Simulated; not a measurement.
# BSiN (triplet): PBE, r2SCAN, PBE0, B3LYP, wB97X-V over vertical spin and charge gaps and displaced geometries, cc-pVDZ, part 2 of 3

Gaussian basis; cc-pVDZ, all electrons in the functionals. Earlier steps stand in the parts before.

## Step 17: PBE0, charge 0, singlet

File in.yaml:

```yaml
crystal:
  periodic: [false, false, false]
  atoms:
    - {symbol: B, position_ang: [0.000000, 0.000000, 1.776800]}
    - {symbol: Si, position_ang: [0.000000, 0.000000, -0.085500]}
    - {symbol: N, position_ang: [0.000000, 0.000000, -1.691300]}
basis:
  gaussian: {orbitals: cc-pVDZ}
magnetization: {spin_polarized: true, initial_magnetization: 0}
hamiltonian: {xc: {name: PBE0}}
output: {orbitals: {seedname: orbitals}}
```

Command:

```console
$ dft run in.yaml --threads 1 --pin off --events-out ev --progress --plain --max-ram 2393MiB
```

Standard output, cut to the lines that bear on the results:

```text
Functional definition: PBE0
  name "PBE0"
  cite "Adamo & Barone, J. Chem. Phys. 110, 6158 (1999) doi:10.1063/1.478522"
  cite "Perdew, Burke & Ernzerhof, Phys. Rev. Lett. 77, 3865 (1996) doi:10.1103/PhysRevLett.77.3865"
  parent pbe
[...]
454 factors; integrals over basis functions are off by at most 1.1e-3 eV
[...]
mean field -10030.06238940 eV, -368.5979941902 hartree, gradient 3.1e-5 eV, S^2 1.015534; 15 other end points of the search recorded, 0 dependent functions left out
reference -10030.06240950 eV, -368.5979949288 hartree; 13, 13 occupied and 33, 33 virtual orbitals, 454 factors
Total energy: -10030.06240950 eV, -368.5979949288 hartree
```

It took 7 s on 1 thread of Arm Neoverse V2, shared host.

From the report: ⟨S²⟩ of the determinant 1.016 (pure singlet: 0.00). The determinant is far from a pure spin state, so its energy mixes those of several spin states (harmless only where they are near-degenerate, as at dissociation).

From charge 0, triplet: -0.9 kcal/mol.

Orbitals, density, ELF and potential are computed afterwards from the orbital file.

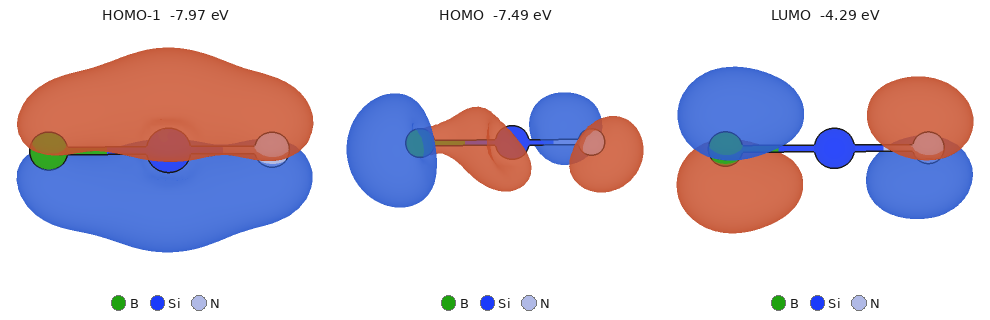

PBE0/cc-pVDZ orbitals (alpha spin) near the gap, drawn at the value that encloses 70 % of each; the two colours are the two signs.

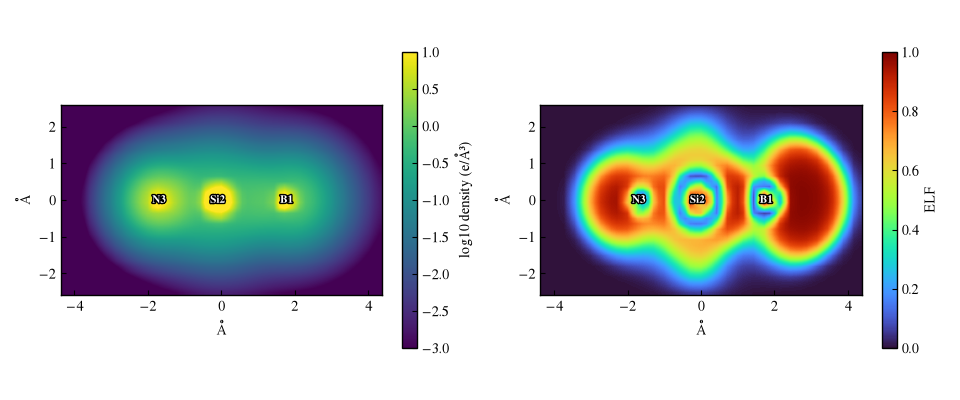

Density (left) and ELF (right) in a plane through or near 3 of the atoms.

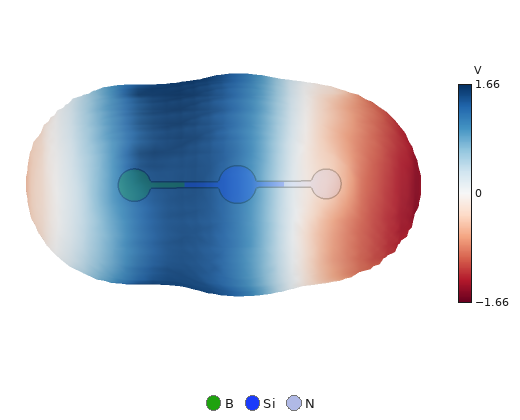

The potential that a unit positive charge feels on the 0.002 e/bohr³ surface, from -1.43 V near N3 to 1.66 V near B1.

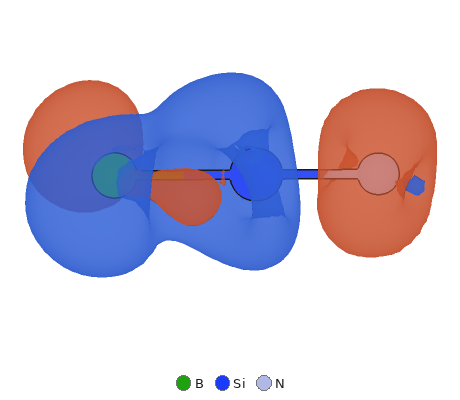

Spin density at ±0.04 e/Å³ (alpha excess blue, beta excess red).

## Step 18: PBE0, charge 0, quintet

Changes to in.yaml since step 17:

```diff
@@ -8,3 +8,3 @@
   gaussian: {orbitals: cc-pVDZ}
-magnetization: {spin_polarized: true, initial_magnetization: 0}
+magnetization: {spin_polarized: true, initial_magnetization: 4}
 hamiltonian: {xc: {name: PBE0}}
```

The command is unchanged.

Standard output, cut to the lines that bear on the results:

```text
Functional definition: PBE0
  name "PBE0"
  cite "Adamo & Barone, J. Chem. Phys. 110, 6158 (1999) doi:10.1063/1.478522"
  cite "Perdew, Burke & Ernzerhof, Phys. Rev. Lett. 77, 3865 (1996) doi:10.1103/PhysRevLett.77.3865"
  parent pbe
[...]
454 factors; integrals over basis functions are off by at most 1.1e-3 eV
[...]
mean field -10029.37865289 eV, -368.5728673367 hartree, gradient 1.9e-5 eV, S^2 6.019104; 1 other end points of the search recorded, 0 dependent functions left out
reference -10029.37867325 eV, -368.5728680849 hartree; 15, 11 occupied and 31, 35 virtual orbitals, 454 factors
Total energy: -10029.37867325 eV, -368.5728680849 hartree
```

It took 1.2 s on 1 thread of Arm Neoverse V2, shared host.

From the report: ⟨S²⟩ of the determinant 6.019 (pure quintet: 6.00).

From charge 0, triplet: +14.9 kcal/mol.

## Step 19: PBE0, charge 1, doublet

Changes to in.yaml since step 18:

```diff
@@ -8,3 +8,4 @@
   gaussian: {orbitals: cc-pVDZ}
-magnetization: {spin_polarized: true, initial_magnetization: 4}
+total_charge: 1
+magnetization: {spin_polarized: true, initial_magnetization: 1}
 hamiltonian: {xc: {name: PBE0}}
```

The command is unchanged.

Standard output, cut to the lines that bear on the results:

```text
Functional definition: PBE0
  name "PBE0"
  cite "Adamo & Barone, J. Chem. Phys. 110, 6158 (1999) doi:10.1063/1.478522"
  cite "Perdew, Burke & Ernzerhof, Phys. Rev. Lett. 77, 3865 (1996) doi:10.1103/PhysRevLett.77.3865"
  parent pbe
[...]
454 factors; integrals over basis functions are off by at most 1.1e-3 eV
[...]
mean field -10020.99225775 eV, -368.2646729997 hartree, gradient 7.1e-6 eV, S^2 1.872468; 11 other end points of the search recorded, 0 dependent functions left out
reference -10020.99228030 eV, -368.2646738285 hartree; 13, 12 occupied and 33, 34 virtual orbitals, 454 factors
Total energy: -10020.99228030 eV, -368.2646738285 hartree
```

It took 7.5 s on 1 thread of Arm Neoverse V2, shared host.

From the report: ⟨S²⟩ of the determinant 1.872 (pure doublet: 0.75). The determinant is far from a pure spin state, so its energy mixes those of several spin states (harmless only where they are near-degenerate, as at dissociation).

From charge 0, triplet: +208.3 kcal/mol.

## Step 20: PBE0, charge 1, quartet

Changes to in.yaml since step 19:

```diff
@@ -9,4 +9,4 @@
 total_charge: 1
-magnetization: {spin_polarized: true, initial_magnetization: 1}
+magnetization: {spin_polarized: true, initial_magnetization: 3}
 hamiltonian: {xc: {name: PBE0}}
-output: {orbitals: {seedname: orbitals}}
+output: {forces: true, orbitals: {seedname: orbitals}}
```

The command is unchanged.

Standard output:

```text
Functional definition: PBE0
  name "PBE0"
  cite "Adamo & Barone, J. Chem. Phys. 110, 6158 (1999) doi:10.1063/1.478522"
  cite "Perdew, Burke & Ernzerhof, Phys. Rev. Lett. 77, 3865 (1996) doi:10.1103/PhysRevLett.77.3865"
  parent pbe
  parameter a = 0.25
  parameter kappa = 0.804
  parameter beta = 0.06672455060314922
  exchange = (1 - a)*pbe_x(kappa = kappa, mu = beta*pi^2/3) + a*exact_x
  correlation = pbe_c(beta = beta)
454 factors; integrals over basis functions are off by at most 1.1e-3 eV
mean field evaluation 1: about -10004.7474 eV, gradient 5.0e1 eV
mean field evaluation 2: about -9836.9777 eV, gradient 1.2e2 eV
mean field evaluation 4: about -10018.6202 eV, gradient 1.2e1 eV
mean field evaluation 8: about -10019.9922 eV, gradient 4.7e-1 eV
mean field evaluation 16: about -10020.0009 eV, gradient 2.6e-3 eV
mean field evaluation 32: about -10004.7474 eV, gradient 5.0e1 eV
mean field -10020.30130918 eV, -368.2392811083 hartree, gradient 2.8e-5 eV, S^2 3.787748; 6 other end points of the search recorded, 0 dependent functions left out
the calculation of the forces begins
reference -10020.30133150 eV, -368.2392819283 hartree; 14, 11 occupied and 32, 35 virtual orbitals, 454 factors
Total energy: -10020.30133150 eV, -368.2392819283 hartree
Atom 0 at     0.000000     0.000000     1.776800 Å, force     0.000000     0.000000     1.699589 eV/Å
Atom 1 at     0.000000     0.000000    -0.085500 Å, force    -0.000000    -0.000000     1.024219 eV/Å
Atom 2 at     0.000000     0.000000    -1.691300 Å, force     0.000000     0.000000    -2.723808 eV/Å
Dipole moment:    -0.000000    -0.000000     0.951539 e Å
```

Run time: 3.5 s. Hardware: 1 thread of Arm Neoverse V2, shared host.

From the report: ⟨S²⟩ of the determinant 3.788 (pure quartet: 3.75).

From charge 0, triplet: +224.2 kcal/mol.

## Step 21: PBE0, displaced geometry v1

File in.yaml:

```yaml
crystal:
  periodic: [false, false, false]
  atoms:
    - {symbol: B, position_ang: [-0.015433, -0.009008, 1.798440]}
    - {symbol: Si, position_ang: [-0.016266, -0.025151, -0.075013]}
    - {symbol: N, position_ang: [0.031698, 0.034159, -1.723427]}
basis:
  gaussian: {orbitals: cc-pVDZ}
magnetization: {spin_polarized: true, initial_magnetization: 2}
hamiltonian: {xc: {name: PBE0}}
output: {orbitals: {seedname: orbitals}}
```

The command is unchanged.

Standard output, cut to the lines that bear on the results:

```text
Functional definition: PBE0
  name "PBE0"
  cite "Adamo & Barone, J. Chem. Phys. 110, 6158 (1999) doi:10.1063/1.478522"
  cite "Perdew, Burke & Ernzerhof, Phys. Rev. Lett. 77, 3865 (1996) doi:10.1103/PhysRevLett.77.3865"
  parent pbe
[...]
454 factors; integrals over basis functions are off by at most 1.1e-3 eV
[...]
mean field -10030.01453333 eV, -368.5962355120 hartree, gradient 5.2e-6 eV, S^2 2.518128; 8 other end points of the search recorded, 0 dependent functions left out
reference -10030.01455375 eV, -368.5962362622 hartree; 14, 12 occupied and 32, 34 virtual orbitals, 454 factors
Total energy: -10030.01455375 eV, -368.5962362622 hartree
```

Wall time 19 s (1 thread of Arm Neoverse V2, shared host).

From the report: ⟨S²⟩ of the determinant 2.518 (pure triplet: 2.00). The determinant is far from a pure spin state, so its energy mixes those of several spin states (harmless only where they are near-degenerate, as at dissociation).

From charge 0, triplet: +0.3 kcal/mol.

## Step 22: PBE0, displaced geometry v2

File in.yaml:

```yaml
crystal:
  periodic: [false, false, false]
  atoms:
    - {symbol: B, position_ang: [0.084376, 0.005225, 1.771798]}
    - {symbol: Si, position_ang: [-0.080498, 0.013599, -0.078909]}
    - {symbol: N, position_ang: [-0.003878, -0.018825, -1.692889]}
basis:
  gaussian: {orbitals: cc-pVDZ}
magnetization: {spin_polarized: true, initial_magnetization: 2}
hamiltonian: {xc: {name: PBE0}}
output: {forces: true, orbitals: {seedname: orbitals}}
```

Same command.

Standard output:

```text
Functional definition: PBE0
  name "PBE0"
  cite "Adamo & Barone, J. Chem. Phys. 110, 6158 (1999) doi:10.1063/1.478522"
  cite "Perdew, Burke & Ernzerhof, Phys. Rev. Lett. 77, 3865 (1996) doi:10.1103/PhysRevLett.77.3865"
  parent pbe
  parameter a = 0.25
  parameter kappa = 0.804
  parameter beta = 0.06672455060314922
  exchange = (1 - a)*pbe_x(kappa = kappa, mu = beta*pi^2/3) + a*exact_x
  correlation = pbe_c(beta = beta)
454 factors; integrals over basis functions are off by at most 1.1e-3 eV
mean field evaluation 1: about -10014.9596 eV, gradient 5.1e1 eV
mean field evaluation 2: about -9811.9105 eV, gradient 1.4e2 eV
mean field evaluation 4: about -10026.5345 eV, gradient 2.1e1 eV
mean field evaluation 8: about -10029.9205 eV, gradient 5.2e-1 eV
mean field evaluation 16: about -10030.0184 eV, gradient 1.6e-1 eV
mean field evaluation 32: about -10030.0214 eV, gradient 2.1e-9 eV
mean field evaluation 64: about -10029.7831 eV, gradient 1.5e0 eV
mean field evaluation 96: about -10029.9314 eV, gradient 2.6e-2 eV
mean field -10030.02140805 eV, -368.5964881531 hartree, gradient 1.9e-9 eV, S^2 2.469412; 9 other end points of the search recorded, 0 dependent functions left out
the calculation of the forces begins
reference -10030.02142870 eV, -368.5964889121 hartree; 14, 12 occupied and 32, 34 virtual orbitals, 454 factors
Total energy: -10030.02142870 eV, -368.5964889121 hartree
Atom 0 at     0.084376     0.005225     1.771798 Å, force    -0.024542     0.008184     0.326038 eV/Å
Atom 1 at    -0.080498     0.013599    -0.078909 Å, force     0.076050    -0.015054    -0.116697 eV/Å
Atom 2 at    -0.003878    -0.018825    -1.692889 Å, force    -0.051509     0.006870    -0.209341 eV/Å
Dipole moment:    -0.037196     0.013561     0.594509 e Å
```

It took 9.5 s on 1 thread of Arm Neoverse V2, shared host.

From the report: ⟨S²⟩ of the determinant 2.469 (pure triplet: 2.00).

From charge 0, triplet: +0.1 kcal/mol.

## Step 23: B3LYP, charge 0, triplet

File in.yaml:

```yaml
crystal:
  periodic: [false, false, false]
  atoms:
    - {symbol: B, position_ang: [0.000000, 0.000000, 1.776800]}
    - {symbol: Si, position_ang: [0.000000, 0.000000, -0.085500]}
    - {symbol: N, position_ang: [0.000000, 0.000000, -1.691300]}
basis:
  gaussian: {orbitals: cc-pVDZ}
magnetization: {spin_polarized: true, initial_magnetization: 2}
hamiltonian: {xc: {name: B3LYP}}
```

Launched as before.

Standard output, cut to the lines that bear on the results:

```text
Functional definition: B3LYP
  name "B3LYP"
  cite "Stephens, Devlin, Chabalowski & Frisch, J. Phys. Chem. 98, 11623 (1994) doi:10.1021/j100096a001"
  cite "Becke, Phys. Rev. A 38, 3098 (1988) doi:10.1103/PhysRevA.38.3098"
  cite "Lee, Yang & Parr, Phys. Rev. B 37, 785 (1988) doi:10.1103/PhysRevB.37.785"
  cite "Vosko, Wilk & Nusair, Can. J. Phys. 58, 1200 (1980) doi:10.1139/p80-159"
[...]
454 factors; integrals over basis functions are off by at most 1.1e-3 eV
[...]
mean field -10036.54577481 eV, -368.8362542093 hartree, gradient 1.8e-5 eV, S^2 2.217383; 4 other end points of the search recorded, 0 dependent functions left out
reference -10036.54596157 eV, -368.8362610726 hartree; 14, 12 occupied and 32, 34 virtual orbitals, 454 factors
Total energy: -10036.54596157 eV, -368.8362610726 hartree
```

Run time: 3.6 s. Hardware: 1 thread of Arm Neoverse V2, shared host.

From the report: ⟨S²⟩ of the determinant 2.217 (pure triplet: 2.00).

## Step 24: B3LYP, charge 0, singlet

Changes to in.yaml since step 23:

```diff
@@ -8,3 +8,3 @@
   gaussian: {orbitals: cc-pVDZ}
-magnetization: {spin_polarized: true, initial_magnetization: 2}
+magnetization: {spin_polarized: true, initial_magnetization: 0}
 hamiltonian: {xc: {name: B3LYP}}
```

The command is unchanged.

Standard output, cut to the lines that bear on the results:

```text
Functional definition: B3LYP
  name "B3LYP"
  cite "Stephens, Devlin, Chabalowski & Frisch, J. Phys. Chem. 98, 11623 (1994) doi:10.1021/j100096a001"
  cite "Becke, Phys. Rev. A 38, 3098 (1988) doi:10.1103/PhysRevA.38.3098"
  cite "Lee, Yang & Parr, Phys. Rev. B 37, 785 (1988) doi:10.1103/PhysRevB.37.785"
  cite "Vosko, Wilk & Nusair, Can. J. Phys. 58, 1200 (1980) doi:10.1139/p80-159"
[...]
454 factors; integrals over basis functions are off by at most 1.1e-3 eV
[...]
mean field -10036.75768443 eV, -368.8440417439 hartree, gradient 1.2e-5 eV, S^2 0.708352; 10 other end points of the search recorded, 0 dependent functions left out
reference -10036.75787017 eV, -368.8440485700 hartree; 13, 13 occupied and 33, 33 virtual orbitals, 454 factors
Total energy: -10036.75787017 eV, -368.8440485700 hartree
```

It took 5.5 s on 1 thread of Arm Neoverse V2, shared host.

From the report: ⟨S²⟩ of the determinant 0.708 (pure singlet: 0.00). The determinant is far from a pure spin state, so its energy mixes those of several spin states (harmless only where they are near-degenerate, as at dissociation).

From charge 0, triplet: -4.9 kcal/mol.

## Step 25: B3LYP, charge 0, quintet

Changes to in.yaml since step 24:

```diff
@@ -8,3 +8,3 @@
   gaussian: {orbitals: cc-pVDZ}
-magnetization: {spin_polarized: true, initial_magnetization: 0}
+magnetization: {spin_polarized: true, initial_magnetization: 4}
 hamiltonian: {xc: {name: B3LYP}}
```

Launched as before.

Standard output, cut to the lines that bear on the results:

```text
Functional definition: B3LYP
  name "B3LYP"
  cite "Stephens, Devlin, Chabalowski & Frisch, J. Phys. Chem. 98, 11623 (1994) doi:10.1021/j100096a001"
  cite "Becke, Phys. Rev. A 38, 3098 (1988) doi:10.1103/PhysRevA.38.3098"
  cite "Lee, Yang & Parr, Phys. Rev. B 37, 785 (1988) doi:10.1103/PhysRevB.37.785"
  cite "Vosko, Wilk & Nusair, Can. J. Phys. 58, 1200 (1980) doi:10.1139/p80-159"
[...]
454 factors; integrals over basis functions are off by at most 1.1e-3 eV
[...]
mean field -10035.71208830 eV, -368.8056167949 hartree, gradient 2.5e-5 eV, S^2 6.017787; 1 other end points of the search recorded, 0 dependent functions left out
reference -10035.71226838 eV, -368.8056234130 hartree; 15, 11 occupied and 31, 35 virtual orbitals, 454 factors
Total energy: -10035.71226838 eV, -368.8056234130 hartree
```

It took 1.2 s on 1 thread of Arm Neoverse V2, shared host.

From the report: ⟨S²⟩ of the determinant 6.018 (pure quintet: 6.00).

From charge 0, triplet: +19.2 kcal/mol.

## Step 26: B3LYP, charge 1, doublet

Changes to in.yaml since step 25:

```diff
@@ -8,3 +8,4 @@
   gaussian: {orbitals: cc-pVDZ}
-magnetization: {spin_polarized: true, initial_magnetization: 4}
+total_charge: 1
+magnetization: {spin_polarized: true, initial_magnetization: 1}
 hamiltonian: {xc: {name: B3LYP}}
```

Launched as before.

Standard output, cut to the lines that bear on the results:

```text
Functional definition: B3LYP
  name "B3LYP"
  cite "Stephens, Devlin, Chabalowski & Frisch, J. Phys. Chem. 98, 11623 (1994) doi:10.1021/j100096a001"
  cite "Becke, Phys. Rev. A 38, 3098 (1988) doi:10.1103/PhysRevA.38.3098"
  cite "Lee, Yang & Parr, Phys. Rev. B 37, 785 (1988) doi:10.1103/PhysRevB.37.785"
  cite "Vosko, Wilk & Nusair, Can. J. Phys. 58, 1200 (1980) doi:10.1139/p80-159"
[...]
454 factors; integrals over basis functions are off by at most 1.1e-3 eV
[...]
mean field -10027.52347585 eV, -368.5046908381 hartree, gradient 1.0e-5 eV, S^2 1.673306; 13 other end points of the search recorded, 0 dependent functions left out
reference -10027.52366056 eV, -368.5046976259 hartree; 13, 12 occupied and 33, 34 virtual orbitals, 454 factors
Total energy: -10027.52366056 eV, -368.5046976259 hartree
```

Run time: 8 s. Hardware: 1 thread of Arm Neoverse V2, shared host.

From the report: ⟨S²⟩ of the determinant 1.673 (pure doublet: 0.75). The determinant is far from a pure spin state, so its energy mixes those of several spin states (harmless only where they are near-degenerate, as at dissociation).

From charge 0, triplet: +208.1 kcal/mol.

## Step 27: B3LYP, charge 1, quartet

Changes to in.yaml since step 26:

```diff
@@ -9,3 +9,3 @@
 total_charge: 1
-magnetization: {spin_polarized: true, initial_magnetization: 1}
+magnetization: {spin_polarized: true, initial_magnetization: 3}
 hamiltonian: {xc: {name: B3LYP}}
```

Same command.

Standard output, cut to the lines that bear on the results:

```text
Functional definition: B3LYP
  name "B3LYP"
  cite "Stephens, Devlin, Chabalowski & Frisch, J. Phys. Chem. 98, 11623 (1994) doi:10.1021/j100096a001"
  cite "Becke, Phys. Rev. A 38, 3098 (1988) doi:10.1103/PhysRevA.38.3098"
  cite "Lee, Yang & Parr, Phys. Rev. B 37, 785 (1988) doi:10.1103/PhysRevB.37.785"
  cite "Vosko, Wilk & Nusair, Can. J. Phys. 58, 1200 (1980) doi:10.1139/p80-159"
[...]
454 factors; integrals over basis functions are off by at most 1.1e-3 eV
[...]
mean field -10026.82435104 eV, -368.4789984752 hartree, gradient 1.6e-5 eV, S^2 3.782033; 7 other end points of the search recorded, 0 dependent functions left out
reference -10026.82453818 eV, -368.4790053522 hartree; 14, 11 occupied and 32, 35 virtual orbitals, 454 factors
Total energy: -10026.82453818 eV, -368.4790053522 hartree
```

Run time: 4.5 s. Hardware: 1 thread of Arm Neoverse V2, shared host.

From the report: ⟨S²⟩ of the determinant 3.782 (pure quartet: 3.75).

From charge 0, triplet: +224.2 kcal/mol.

## Step 28: B3LYP, displaced geometry v1

File in.yaml:

```yaml
crystal:
  periodic: [false, false, false]
  atoms:
    - {symbol: B, position_ang: [-0.015433, -0.009008, 1.798440]}
    - {symbol: Si, position_ang: [-0.016266, -0.025151, -0.075013]}
    - {symbol: N, position_ang: [0.031698, 0.034159, -1.723427]}
basis:
  gaussian: {orbitals: cc-pVDZ}
magnetization: {spin_polarized: true, initial_magnetization: 2}
hamiltonian: {xc: {name: B3LYP}}
```

The command is unchanged.

Standard output, cut to the lines that bear on the results:

```text
Functional definition: B3LYP
  name "B3LYP"
  cite "Stephens, Devlin, Chabalowski & Frisch, J. Phys. Chem. 98, 11623 (1994) doi:10.1021/j100096a001"
  cite "Becke, Phys. Rev. A 38, 3098 (1988) doi:10.1103/PhysRevA.38.3098"
  cite "Lee, Yang & Parr, Phys. Rev. B 37, 785 (1988) doi:10.1103/PhysRevB.37.785"
  cite "Vosko, Wilk & Nusair, Can. J. Phys. 58, 1200 (1980) doi:10.1139/p80-159"
[...]
454 factors; integrals over basis functions are off by at most 1.1e-3 eV
[...]
mean field -10036.52490027 eV, -368.8354870840 hartree, gradient 7.4e-6 eV, S^2 2.311697; 9 other end points of the search recorded, 0 dependent functions left out
reference -10036.52508528 eV, -368.8354938832 hartree; 14, 12 occupied and 32, 34 virtual orbitals, 454 factors
Total energy: -10036.52508528 eV, -368.8354938832 hartree
```

Wall time 16 s (1 thread of Arm Neoverse V2, shared host).

From the report: ⟨S²⟩ of the determinant 2.312 (pure triplet: 2.00).

From charge 0, triplet: +0.5 kcal/mol.

## Step 29: B3LYP, displaced geometry v2

File in.yaml:

```yaml
crystal:
  periodic: [false, false, false]
  atoms:
    - {symbol: B, position_ang: [0.084376, 0.005225, 1.771798]}
    - {symbol: Si, position_ang: [-0.080498, 0.013599, -0.078909]}
    - {symbol: N, position_ang: [-0.003878, -0.018825, -1.692889]}
basis:
  gaussian: {orbitals: cc-pVDZ}
magnetization: {spin_polarized: true, initial_magnetization: 2}
hamiltonian: {xc: {name: B3LYP}}
```

Launched as before.

Standard output, cut to the lines that bear on the results:

```text
Functional definition: B3LYP
  name "B3LYP"
  cite "Stephens, Devlin, Chabalowski & Frisch, J. Phys. Chem. 98, 11623 (1994) doi:10.1021/j100096a001"
  cite "Becke, Phys. Rev. A 38, 3098 (1988) doi:10.1103/PhysRevA.38.3098"
  cite "Lee, Yang & Parr, Phys. Rev. B 37, 785 (1988) doi:10.1103/PhysRevB.37.785"
  cite "Vosko, Wilk & Nusair, Can. J. Phys. 58, 1200 (1980) doi:10.1139/p80-159"
[...]
454 factors; integrals over basis functions are off by at most 1.1e-3 eV
[...]
mean field -10036.53850592 eV, -368.8359870826 hartree, gradient 4.0e-6 eV, S^2 2.242078; 4 other end points of the search recorded, 0 dependent functions left out
reference -10036.53869125 eV, -368.8359938930 hartree; 14, 12 occupied and 32, 34 virtual orbitals, 454 factors
Total energy: -10036.53869125 eV, -368.8359938930 hartree
```

It took 6 s on 1 thread of Arm Neoverse V2, shared host.

From the report: ⟨S²⟩ of the determinant 2.242 (pure triplet: 2.00).

From charge 0, triplet: +0.2 kcal/mol.

## Step 30: wB97X-V, charge 0, triplet

File in.yaml:

```yaml
crystal:
  periodic: [false, false, false]
  atoms:
    - {symbol: B, position_ang: [0.000000, 0.000000, 1.776800]}
    - {symbol: Si, position_ang: [0.000000, 0.000000, -0.085500]}
    - {symbol: N, position_ang: [0.000000, 0.000000, -1.691300]}
basis:
  gaussian: {orbitals: cc-pVDZ}
magnetization: {spin_polarized: true, initial_magnetization: 2}
hamiltonian: {xc: {name: wB97X-V}}
```

Same command.

Standard output, cut to the lines that bear on the results:

```text
Functional definition: wB97X-V
  name "wB97X-V"
  cite "Mardirossian & Head-Gordon, Phys. Chem. Chem. Phys. 16, 9904 (2014) doi:10.1039/C3CP54374A"
  cite "Becke, J. Chem. Phys. 107, 8554 (1997) doi:10.1063/1.475007"
  cite "Vydrov & Van Voorhis, J. Chem. Phys. 133, 244103 (2010) doi:10.1063/1.3521275"
[...]
      + integral(e_c_pw_opposite_spin*poly(b97_u_opposite, cos0, cos1)) + vv10(b, c)
454 factors; integrals over basis functions are off by at most 1.1e-3 eV
139 factors; integrals over basis functions are off by at most 1.5e-5 eV
[...]
mean field -10033.48032249 eV, -368.7236009142 hartree, gradient 8.3e-6 eV, S^2 2.467544; 8 other end points of the search recorded, 0 dependent functions left out
reference -10033.48032255 eV, -368.7236009163 hartree; 14, 12 occupied and 32, 34 virtual orbitals, 454 factors
Total energy: -10033.48032255 eV, -368.7236009163 hartree
```

It took 12 s on 1 thread of Arm Neoverse V2, shared host.

From the report: ⟨S²⟩ of the determinant 2.468 (pure triplet: 2.00).

[end of part 2 of 3]
